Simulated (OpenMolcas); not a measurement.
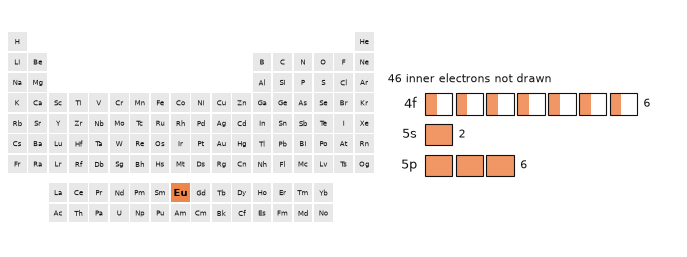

Left, the place of europium in the periodic table; right, the outer shells of the leading configuration of the lowest level: a box for each of the 2l + 1 orbitals, shaded by the share of the shell that is filled, with the electron count at the right.

Eu³⁺: multiconfigurational calculation (part 1 of 2)

System: Eu³⁺, among 4 point charges of −1 e at 2.45 Å, tetrahedron (Td), whose field is part of the energies.
Method: state-averaged CASSCF, active space 6 electrons in the shell 4f, basis ANO-RCC-VDZP, DKH2 scalar Hamiltonian, spin-orbit coupling by RASSI with atomic mean-field integrals (OpenMolcas).

**Results in brief**

- outcome: converged
- energy of the lowest spin-free term: −10836.12072 hartree
- energy of the lowest spin-orbit level: −10836.13811 hartree
- largest spread among components of a term: 0.1 cm⁻¹
- hardware: 1 thread of INTEL XEON PLATINUM @ 2.30GHz (Emerald Rapids), 24 GiB of memory available, shared host
- wall time: 42 s

**Notes**

Without dynamic correlation the splittings between terms come out too large, often by 20 to 50 %. Caveats: high states of lower spin left out of the spin-orbit mixing; point charges have no covalency; spin-free states above about 46,000 cm⁻¹ are left out of the spin-orbit step.

**Input**
```
&GATEWAY
Coord
1

Eu 0.0 0.0 0.0
Basis=ANO-RCC-VDZP
Group=NoSym
NoMove
AngMom=0.0 0.0 0.0
AMFI
XField
4 Angstrom 0
1.414508 1.414508 1.414508 -1.000000
1.414508 -1.414508 -1.414508 -1.000000
-1.414508 1.414508 -1.414508 -1.000000
-1.414508 -1.414508 1.414508 -1.000000
&SEWARD
&RASSCF
FileOrb=start.orb
Symmetry=1
Spin=7
nActEl=6 0 0
Inactive=27
Ras2=7
CIRoot=7 7 1
SDav=7
CIMx=300
Iter=120 100
PrWF=0.3
OrbListing=Nothing
MaxOrb=0
>>> COPY $Project.JobIph JOB001
&RASSCF
FileOrb=start.orb
Symmetry=1
Spin=5
nActEl=6 0 0
Inactive=27
Ras2=7
CIRoot=140 140 1
SDav=140
CIMx=300
Iter=120 100
PrWF=0.3
OrbListing=Nothing
MaxOrb=0
CIOnly
>>> COPY $Project.JobIph JOB002
&RASSCF
FileOrb=start.orb
Symmetry=1
Spin=3
nActEl=6 0 0
Inactive=27
Ras2=7
CIRoot=162 162 1
SDav=588
CIMx=300
Iter=120 100
PrWF=0.3
OrbListing=Nothing
MaxOrb=0
CIOnly
>>> COPY $Project.JobIph JOB003
&RASSI
NrOfJobIphs=3 7 77 3
1 2 3 4 5 6 7
1 2 3 4 5 6 7 8 9 10 11 12 13 14 15 16 17 18 19 20 21 22 23 24 25 26 27
28 29 30 31 32 33 34 35 36 37 38 39 40 41 42 43 44 45 46 47 48 49 50 51
52 53 54 55 56 57 58 59 60 61 62 63 64 65 66 67 68 69 70 71 72 73 74 75
76 77
1 2 3
IphNames
JOB001
JOB002
JOB003
EJob
SpinOrbit
DIPRint=1.0
SOCoupling=1000.0
Subsets=2
Property=9
'ANGMOM' 1 'ANGMOM' 2 'ANGMOM' 3 'MLTPL  1' 1 'MLTPL  1' 2 'MLTPL  1' 3
'AMFI' 1 'AMFI' 2 'AMFI' 3
SOProperty=3
'ANGMOM' 1 'ANGMOM' 2 'ANGMOM' 3
```

The file start.orb holds starting orbitals from an earlier step. A driver script formed the levels outside the program, from RASSI's spin-orbit matrix and the active-space energies, averaged over the components of each term or state.

Run as:
```bash
OMP_NUM_THREADS=1 MOLCAS_MEM=2252 MOLCAS_PROJECT=a pymolcas a.inp > a.log  # once for each step of the input, in one work folder
```

**Output (extracts)**
```
--- SEWARD ---
Basis set label: EU.ANO-RCC...7S6P4D2F1G.

      Electronic valence basis set:
      ------------------
      Associated Effective Charge  63.000000 au
      Associated Actual Charge     63.000000 au
      Nuclear Model: Point charge

      Shell  nPrim  nBasis  Cartesian Spherical Contaminant
         s      25       7        X
         p      22       6        X
         d      15       4                 X
         f      11       2                 X
         g       4       1                 X
                  Relativistic Douglas-Kroll-Hess integrals:
                    - DKH order of Hamiltonian: 2
                    - DKH order of Properties : 0
                  Atomic mean-field integrals
--- RASSCF ---
Wave function specifications:
      -----------------------------

      Number of closed shell electrons          54
      Number of electrons in active shells       6
      Max number of holes in RAS1 space          0
      Max nr of electrons in RAS3 space          0
      Number of inactive orbitals               27
      Number of active orbitals                  7
      Number of secondary orbitals              34
      Spin quantum number                      3.0
      State symmetry                             1
Orbital specifications:
      -----------------------

      Symmetry species                           1
                                                 a
      Frozen orbitals                            0
      Inactive orbitals                         27
      Active orbitals                            7
      RAS1 orbitals                              0
      RAS2 orbitals                              7
      RAS3 orbitals                              0
      Secondary orbitals                        34
      Deleted orbitals                           0
      Number of basis functions                 68
      Number of CSFs                             7
      Number of root(s) required                 7
      Iter CI   SX   CI       RASSCF       Energy    max ROT     max BLB   max BLB  Level Ln srch  Step   QN
          iter iter root      energy       change     param      element    value   shift minimum  type update
 Nr of preliminary CI iterations:   1
      Total energies have been shifted. Add               -10000.00 au
        1   1    8    0  -835.95911809    0.00E+00  -9.34E-02   25  40 1 -2.96E-01*  0.00   0.00    SX    NO
        2   1    8    0  -836.06747248   -1.08E-01* -6.75E-02   21  50 1 -1.48E-01*  0.39   0.00    SX    NO
        3   1    7    0  -836.10300624   -3.55E-02* -4.08E-02   17  41 1  9.51E-02*  0.13   0.00    SX    NO
        4   1    7    0  -836.11111398   -8.11E-03* -2.96E-02   26  41 1  5.92E-02*  0.29   0.00    SX    NO
        5   1    7    0  -836.11616822   -5.05E-03*  1.13E-02   18  42 1  4.25E-02*  0.17   0.60    QN   YES
        6   1    6    0  -836.12017907   -4.01E-03* -3.73E-04   17  41 1  2.29E-03*  0.22   1.04    QN   YES
        7   1    5    0  -836.12018477   -5.70E-06* -2.32E-04   27  43 1  2.18E-04*  0.22   1.03    QN   YES
        8   1    5    0  -836.12018487   -1.00E-07*  8.94E-05   25  44 1  8.30E-05   0.22   1.04    QN   YES
        9   1    4    0  -836.12018489   -2.12E-08*  5.70E-06   22  51 1 -2.23E-05   0.22   1.05    QN   YES
       10   1    4    0  -836.12018489   -5.55E-10   2.86E-06   19  48 1 -1.59E-06   0.22   0.96    QN   YES
      Convergence after 10 iterations
       11   1    4    0  -836.12018489   -2.91E-11   2.86E-06   16  40 1  6.24E-07   0.22   0.96    QN   YES
      Natural orbitals and occupation numbers for root  1
      sym 1:   1.000000   0.000000   1.000000   1.000000   1.000000   1.000000   1.000000
      Natural orbitals and occupation numbers for root  2
      sym 1:   1.000000   1.000000   1.000000   1.000000   0.000000   1.000000   1.000000
      Natural orbitals and occupation numbers for root  3
      sym 1:   1.000000   0.000000   1.000000   1.000000   1.000000   1.000000   1.000000
::    RASSCF root number  1 Total energy: -10836.12072409
::    RASSCF root number  2 Total energy: -10836.12020369
::    RASSCF root number  3 Total energy: -10836.12020369
::    RASSCF root number  4 Total energy: -10836.12020369
::    RASSCF root number  5 Total energy: -10836.11998635
::    RASSCF root number  6 Total energy: -10836.11998635
::    RASSCF root number  7 Total energy: -10836.11998635
--- RASSCF ---
Wave function specifications:
      -----------------------------

      Number of closed shell electrons          54
      Number of electrons in active shells       6
      Max number of holes in RAS1 space          0
      Max nr of electrons in RAS3 space          0
      Number of inactive orbitals               27
      Number of active orbitals                  7
      Number of secondary orbitals              34
      Spin quantum number                      2.0
      State symmetry                             1
Orbital specifications:
      -----------------------

      Symmetry species                           1
                                                 a
      Frozen orbitals                            0
      Inactive orbitals                         27
      Active orbitals                            7
      RAS1 orbitals                              0
      RAS2 orbitals                              7
      RAS3 orbitals                              0
      Secondary orbitals                        34
      Deleted orbitals                           0
      Number of basis functions                 68
      Number of CSFs                           140
      Number of root(s) required               140
      Iter CI   SX   CI       RASSCF       Energy    max ROT     max BLB   max BLB  Level Ln srch  Step   QN
          iter iter root      energy       change     param      element    value   shift minimum  type update
 Nr of preliminary CI iterations:   1
        1   1    0    0-10835.89687424    0.00E+00   0.00E+00   31  56 1 -1.73E-02*  0.00   0.00    SX    NO
      Natural orbitals and occupation numbers for root  1
      sym 1:   0.928479   0.813002   0.924183   0.782033   0.780117   0.876332   0.895854
      Natural orbitals and occupation numbers for root  2
      sym 1:   0.813002   0.811270   0.841917   0.949544   0.949882   0.803817   0.830568
      Natural orbitals and occupation numbers for root  3
      sym 1:   0.896113   0.927384   0.819728   0.780514   0.779700   0.873537   0.923025
::    RASSCF root number  1 Total energy: -10836.00963277
::    RASSCF root number  2 Total energy: -10836.00963277
::    RASSCF root number  3 Total energy: -10836.00954019
::    RASSCF root number  4 Total energy: -10836.00954019
::    RASSCF root number  5 Total energy: -10836.00954019
::    RASSCF root number  6 Total energy: -10835.99397596
::    RASSCF root number  7 Total energy: -10835.99396875
::    RASSCF root number  8 Total energy: -10835.99396875
::    RASSCF root number  9 Total energy: -10835.99396875
::    RASSCF root number 10 Total energy: -10835.99396489
::    RASSCF root number 11 Total energy: -10835.99396489
::    RASSCF root number 12 Total energy: -10835.99359104
::    RASSCF root number 13 Total energy: -10835.99359104
::    RASSCF root number 14 Total energy: -10835.99359104
::    RASSCF root number 15 Total energy: -10835.99352638
::    RASSCF root number 16 Total energy: -10835.99352638
::    RASSCF root number 17 Total energy: -10835.99352638
::    RASSCF root number 18 Total energy: -10835.99340863
::    RASSCF root number 19 Total energy: -10835.99340863
::    RASSCF root number 20 Total energy: -10835.99338374
::    RASSCF root number 21 Total energy: -10835.99338374
::    RASSCF root number 22 Total energy: -10835.99338374
::    RASSCF root number 23 Total energy: -10835.98799489
::    RASSCF root number 24 Total energy: -10835.98799489
::    RASSCF root number 25 Total energy: -10835.98799489
::    RASSCF root number 26 Total energy: -10835.98785644
::    RASSCF root number 27 Total energy: -10835.98785644
::    RASSCF root number 28 Total energy: -10835.98777917
::    RASSCF root number 29 Total energy: -10835.98777917
::    RASSCF root number 30 Total energy: -10835.98777917
--- RASSCF ---
Wave function specifications:
      -----------------------------

      Number of closed shell electrons          54
      Number of electrons in active shells       6
      Max number of holes in RAS1 space          0
      Max nr of electrons in RAS3 space          0
      Number of inactive orbitals               27
      Number of active orbitals                  7
      Number of secondary orbitals              34
      Spin quantum number                      1.0
      State symmetry                             1
Orbital specifications:
      -----------------------

      Symmetry species                           1
                                                 a
      Frozen orbitals                            0
      Inactive orbitals                         27
      Active orbitals                            7
      RAS1 orbitals                              0
      RAS2 orbitals                              7
      RAS3 orbitals                              0
      Secondary orbitals                        34
      Deleted orbitals                           0
      Number of basis functions                 68
      Number of CSFs                           588
      Number of root(s) required               162
      Iter CI   SX   CI       RASSCF       Energy    max ROT     max BLB   max BLB  Level Ln srch  Step   QN
          iter iter root      energy       change     param      element    value   shift minimum  type update
 Nr of preliminary CI iterations:   1
        1   1    0    0-10835.88930442    0.00E+00   0.00E+00   31  56 1 -1.86E-02*  0.00   0.00    SX    NO
      Natural orbitals and occupation numbers for root  1
      sym 1:   0.859850   0.843308   0.862637   0.852551   0.855762   0.867041   0.858852
      Natural orbitals and occupation numbers for root  2
      sym 1:   0.842849   0.853757   0.859423   0.856038   0.867313   0.861509   0.859111
      Natural orbitals and occupation numbers for root  3
      sym 1:   0.842968   0.867249   0.856051   0.853380   0.861423   0.858451   0.860477
::    RASSCF root number  1 Total energy: -10835.91616321
::    RASSCF root number  2 Total energy: -10835.91616321
::    RASSCF root number  3 Total energy: -10835.91616321
::    RASSCF root number  4 Total energy: -10835.91078031
::    RASSCF root number  5 Total energy: -10835.91078031
::    RASSCF root number  6 Total energy: -10835.91078031
::    RASSCF root number  7 Total energy: -10835.91076452
::    RASSCF root number  8 Total energy: -10835.91076452
::    RASSCF root number  9 Total energy: -10835.91075366
::    RASSCF root number 10 Total energy: -10835.91075366
::    RASSCF root number 11 Total energy: -10835.91075366
::    RASSCF root number 12 Total energy: -10835.91074358
::    RASSCF root number 13 Total energy: -10835.91074172
::    RASSCF root number 14 Total energy: -10835.91074172
::    RASSCF root number 15 Total energy: -10835.91074172
::    RASSCF root number 16 Total energy: -10835.91067426
::    RASSCF root number 17 Total energy: -10835.91067426
::    RASSCF root number 18 Total energy: -10835.91067426
::    RASSCF root number 19 Total energy: -10835.91067103
::    RASSCF root number 20 Total energy: -10835.91067103
::    RASSCF root number 21 Total energy: -10835.91058986
::    RASSCF root number 22 Total energy: -10835.91058986
::    RASSCF root number 23 Total energy: -10835.91058986
::    RASSCF root number 24 Total energy: -10835.91058901
::    RASSCF root number 25 Total energy: -10835.91058901
::    RASSCF root number 26 Total energy: -10835.91058901
::    RASSCF root number 27 Total energy: -10835.90648739
::    RASSCF root number 28 Total energy: -10835.90648739
::    RASSCF root number 29 Total energy: -10835.90648739
::    RASSCF root number 30 Total energy: -10835.90646881
```

(Continued in part 2.)
